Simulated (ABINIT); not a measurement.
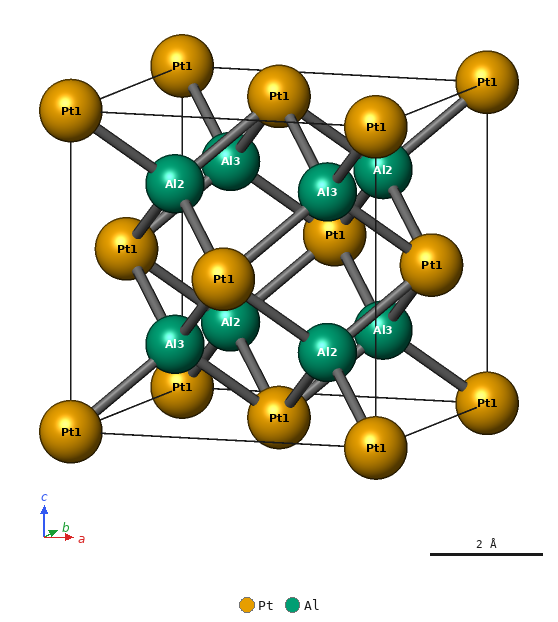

*The input geometry (ball-and-stick view of the cell 4 times as large as that of the calculation, set on its symmetry axes, seen slightly off an axis; atoms are numbered from 1 in the order of the input). An atom can appear more than once, as a periodic image.*

Near neighbours in the periodic cell (some may lie outside the picture): Pt has 8 Al at 2.53 Å; Al has 4 Pt at 2.53 Å.

## Al$_{2}$Pt: optical-spectrum calculation (part 1 of 2)

The run: optical-spectrum calculation of Al$_{2}$Pt (3 atoms in the cell). Method and program: Kohn-Sham DFT of a periodic cell, LDA, PseudoDojo NC SR LDA v0.4.1 standard, no spin polarisation (ABINIT 10.8.3).

The structure derives from an entry of the Crystallography Open Database.

Input
```
# Datasets
ndtset 3

# Pseudopotentials
pp_dirpath "./"
pseudos "Pt.upf, Al.upf"

# Structure
acell 3*1.0 Angstrom
rprim
     0.0000000000     2.9235656100     2.9235656100
     2.9235656100     0.0000000000     2.9235656100
     2.9235656100     2.9235656100     0.0000000000
ntypat 2
znucl 78 13
natom 3
typat 1 2 2
chkprim 0
chksymtnons 0
tolsym 1.0e-6
xred
            0.0            0.0            0.0
            3/4            3/4            3/4
            1/4            1/4            1/4

# Plane-wave basis
ecut 40.0
ecutsm 0.5

# k points
ngkpt 8 8 8
nshiftk 4
shiftk
     0.5000000000     0.5000000000     0.5000000000
     0.5000000000     0.0000000000     0.0000000000
     0.0000000000     0.5000000000     0.0000000000
     0.0000000000     0.0000000000     0.5000000000
istwfk *1

# Exchange and correlation
ixc 7

# Bands and occupations
occopt 7
tsmear 0.136 eV

# SCF cycle
nstep 80

# Output
iomode 3
prteig 0
prtebands 0

# Dataset 1: ground state
nband1 16
tolvrs1 1.0e-12
prtden1 1
prtwf1 0
kptopt1 1

# Dataset 2: empty bands at fixed density
iscf2 -3
getden2 1
nband2 28
nbdbuf2 4
tolwfr2 1.0e-12
nstep2 120
prtden2 0
kptopt2 1

# Dataset 3: wave functions and velocity matrix elements in the full zone
optdriver3 8
wfk_task3 "wfk_optics_fullbz"
getwfk3 2
nband3 24
kptopt3 1
prtevk3 1
inclvkb3 2
```

File optic.abi
```
&FILES
 ddkfile_1 = 'runo_DS3_1_EVK.nc',
 ddkfile_2 = 'runo_DS3_2_EVK.nc',
 ddkfile_3 = 'runo_DS3_3_EVK.nc',
 wfkfile = 'runo_DS3_WFK.nc'
/
&PARAMETERS
 broadening = 0.007350,
 domega = 0.002,
 maxomega = 0.8,
 scissor = 0.000000,
 tolerance = 0.002
/
&COMPUTATIONS
 num_lin_comp = 1,
 lin_comp = 11,
 num_nonlin_comp = 0
/
```

Launched with:
```bash
abinit run.abi > log 2>&1
optic optic.abi > optic.log 2>&1
```

What the program printed
```
.Version 10.8.3 of ABINIT
 DATASET    1 : space group Fm -3 m (#225); Bravais cF (face-center cubic)
================================================================================
 Values of the parameters that define the memory need for DATASET  1.
     intxc =       0    ionmov =       0      iscf =       7    lmnmax =       8
     lnmax =       8     mgfft =      48  mpssoang =       4    mqgrid =    3001
     natom =       3  nloc_mem =       1    nspden =       1   nspinor =       1
    nsppol =       1      nsym =      48    n1xccc =    2501    ntypat =       2
    occopt =       7   xclevel =       1
       mpw =        4094          nfft =      110592          nkpt =          60
================================================================================
================================================================================

 DATASET    2 : space group Fm -3 m (#225); Bravais cF (face-center cubic)
================================================================================
 Values of the parameters that define the memory need for DATASET  2.
     intxc =       0    ionmov =       0      iscf =      -3    lmnmax =       8
     lnmax =       8     mgfft =      48  mpssoang =       4    mqgrid =    3001
     natom =       3  nloc_mem =       1    nspden =       1   nspinor =       1
    nsppol =       1      nsym =      48    n1xccc =    2501    ntypat =       2
    occopt =       7   xclevel =       1
       mpw =        4094          nfft =      110592          nkpt =          60
================================================================================
================================================================================

 DATASET    3 : space group Fm -3 m (#225); Bravais cF (face-center cubic)
================================================================================
 Values of the parameters that define the memory need for DATASET  3.
     intxc =       0    ionmov =       0      iscf =       7    lmnmax =       8
     lnmax =       8     mgfft =      48  mpssoang =       4    mqgrid =    3001
     natom =       3  nloc_mem =       1    nspden =       1   nspinor =       1
    nsppol =       1      nsym =      48    n1xccc =    2501    ntypat =       2
    occopt =       7   xclevel =       1
       mpw =        4094          nfft =      110592          nkpt =          60
================================================================================
================================================================================

--------------------------------------------------------------------------------
------------- Echo of variables that govern the present computation ------------
--------------------------------------------------------------------------------
 -outvars: echo values of preprocessed input variables --------
            acell      1.8897261259E+00  1.8897261259E+00  1.8897261259E+00 Bohr
              amu      1.95080000E+02  2.69815390E+01
          chkprim           0
      chksymtnons           0
             ecut      4.00000000E+01 Hartree
           ecutsm      5.00000000E-01 Hartree
           getden1          0
           getden2          1
           getden3          0
           getwfk1          0
           getwfk2          0
           getwfk3          2
             iscf1          7
             iscf2         -3
             iscf3          7
              ixc           7
           jdtset        1    2    3
                       outvar_i_n : Printing only first  50 k-points.
         kptrlatt        8   -8    8     -8    8    8     -8   -8    8
          kptrlen      8.83958130E+01
            natom           3
            nband1         16
            nband2         28
            nband3         24
           nbdbuf1          0
           nbdbuf2          4
           nbdbuf3          0
           ndtset           3
            ngfft          48      48      48
             nkpt          60
            nstep1         80
            nstep2        120
            nstep3         80
             nsym          48
           ntypat           2
                       prtocc : prtvol=0, do not print more k-points.
                       prtocc : prtvol=0, do not print more k-points.
                       prtocc : prtvol=0, do not print more k-points.
           occopt           7
        optdriver1          0
        optdriver2          0
        optdriver3          8
           prtden1          1
           prtden2          0
           prtden3          1
        prtebands           0
           prteig           0
           prtevk1          0
           prtevk2          0
           prtevk3          1
            prtwf1          0
            prtwf2          1
            prtwf3          1
            rprim      0.0000000000E+00  2.9235656100E+00  2.9235656100E+00
                       2.9235656100E+00  0.0000000000E+00  2.9235656100E+00
                       2.9235656100E+00  2.9235656100E+00  0.0000000000E+00
           shiftk      5.00000000E-01  5.00000000E-01  5.00000000E-01
          spgroup         225
           tolsym      1.00000000E-06
           tolvrs1     1.00000000E-12
           tolvrs2     0.00000000E+00
           tolvrs3     0.00000000E+00
           tolwfr1     0.00000000E+00
           tolwfr2     1.00000000E-12
           tolwfr3     0.00000000E+00
           tsmear      4.99790782E-03 Hartree
            typat      1  2  2
         wfk_task1          0
         wfk_task2          0
         wfk_task3          7
                       outvars : Printing only first  50 k-points.
           xangst      0.0000000000E+00  0.0000000000E+00  0.0000000000E+00
                       4.3853484150E+00  4.3853484150E+00  4.3853484150E+00
                       1.4617828050E+00  1.4617828050E+00  1.4617828050E+00
            xcart      0.0000000000E+00  0.0000000000E+00  0.0000000000E+00
                       8.2871074710E+00  8.2871074710E+00  8.2871074710E+00
                       2.7623691570E+00  2.7623691570E+00  2.7623691570E+00
             xred      0.0000000000E+00  0.0000000000E+00  0.0000000000E+00
                       7.5000000000E-01  7.5000000000E-01  7.5000000000E-01
                       2.5000000000E-01  2.5000000000E-01  2.5000000000E-01
            znucl       78.00000   13.00000

================================================================================

 chkinp: Checking input parameters for consistency, jdtset=   1.

 chkinp: Checking input parameters for consistency, jdtset=   2.

 chkinp: Checking input parameters for consistency, jdtset=   3.

================================================================================
== DATASET  1 ==================================================================

--- !DatasetInfo
iteration_state: {dtset: 1, }
dimensions: {natom: 3, nkpt: 60, mband: 16, nsppol: 1, nspinor: 1, nspden: 1, mpw: 4094, }
cutoff_energies: {ecut:  40.0, pawecutdg:  -1.0, }
electrons: {nelect:   2.40000000E+01, charge:   0.00000000E+00, occopt:   7.00000000E+00, tsmear:   4.99790782E-03, }
meta: {optdriver: 0, ionmov: 0, optcell: 0, iscf: 7, paral_kgb: 0, }
...

 Exchange-correlation functional for the present dataset will be:
  LDA: Perdew-Wang 92 LSD fit to Ceperley-Alder data - ixc=7
  J.P.Perdew and Y.Wang, PRB 45, 13244 (1992)

 Real(R)+Recip(G) space primitive vectors, cartesian coordinates (Bohr,Bohr^-1):
 R(1)=  0.0000000  5.5247383  5.5247383  G(1)= -0.0905020  0.0905020  0.0905020
 R(2)=  5.5247383  0.0000000  5.5247383  G(2)=  0.0905020 -0.0905020  0.0905020
 R(3)=  5.5247383  5.5247383  0.0000000  G(3)=  0.0905020  0.0905020 -0.0905020
 Unit cell volume ucvol=  3.3726023E+02 bohr^3
 Angles (23,13,12)=  6.00000000E+01  6.00000000E+01  6.00000000E+01 degrees

 getcut: wavevector=  0.0000  0.0000  0.0000  ngfft=  48  48  48
         ecut(hartree)=     40.000   => boxcut(ratio)=   2.15784

--- Pseudopotential description ------------------------------------------------
- pspini: atom type   1  psp file is ./Pt.upf
  78.00000  18.00000  180309                  znucl, zion, pspdat
12 -1012 3 -1 1340                            pspcod,pspxc,lmax,lloc,mmax
     nproj     2     2     2     2

- pspini: atom type   2  psp file is ./Al.upf
  13.00000   3.00000  180309                  znucl, zion, pspdat
12 -1012 2 -1 1854                            pspcod,pspxc,lmax,lloc,mmax
     nproj     2     2     2     0

   6.64355241E+02                                ecore*ucvol(ha*bohr**3)
--------------------------------------------------------------------------------

================================================================================

--- !BeginCycle
iteration_state: {dtset: 1, }
solver: {iscf: 7, nstep: 80, nline: 4, wfoptalg: 0, }
tolerances: {tolvrs: 1.00E-12, }
...

     iter   Etot(hartree)      deltaE(h)  residm     vres2
 ETOT  1  -135.34641495924    -1.353E+02 1.428E-01 4.132E+02
 ETOT  2  -135.38278812644    -3.637E-02 4.576E-02 1.052E+03
 ETOT  3  -135.51218085243    -1.294E-01 7.784E-03 1.857E+01
 ETOT  4  -135.51415508397    -1.974E-03 5.165E-03 1.187E+00
 ETOT  5  -135.51427479758    -1.197E-04 1.298E-03 1.035E-01
 ETOT  6  -135.51428666787    -1.187E-05 3.104E-03 1.489E-03
 ETOT  7  -135.51428682875    -1.609E-07 2.362E-03 4.117E-06
 ETOT  8  -135.51428682906    -3.159E-10 4.781E-03 1.415E-06
 ETOT  9  -135.51428682922    -1.614E-10 1.553E-03 1.837E-08
 ETOT 10  -135.51428682924    -1.950E-11 2.205E-03 3.404E-11
 ETOT 11  -135.51428682923     1.273E-11 5.091E-04 1.024E-13

 At SCF step   11       vres2   =  1.02E-13 < tolvrs=  1.00E-12 =>converged.

 Cartesian components of stress tensor (hartree/bohr^3)
  sigma(1 1)= -3.06574644E-06  sigma(3 2)=  0.00000000E+00
  sigma(2 2)= -3.06574644E-06  sigma(3 1)=  0.00000000E+00
  sigma(3 3)= -3.06574644E-06  sigma(2 1)=  0.00000000E+00
```
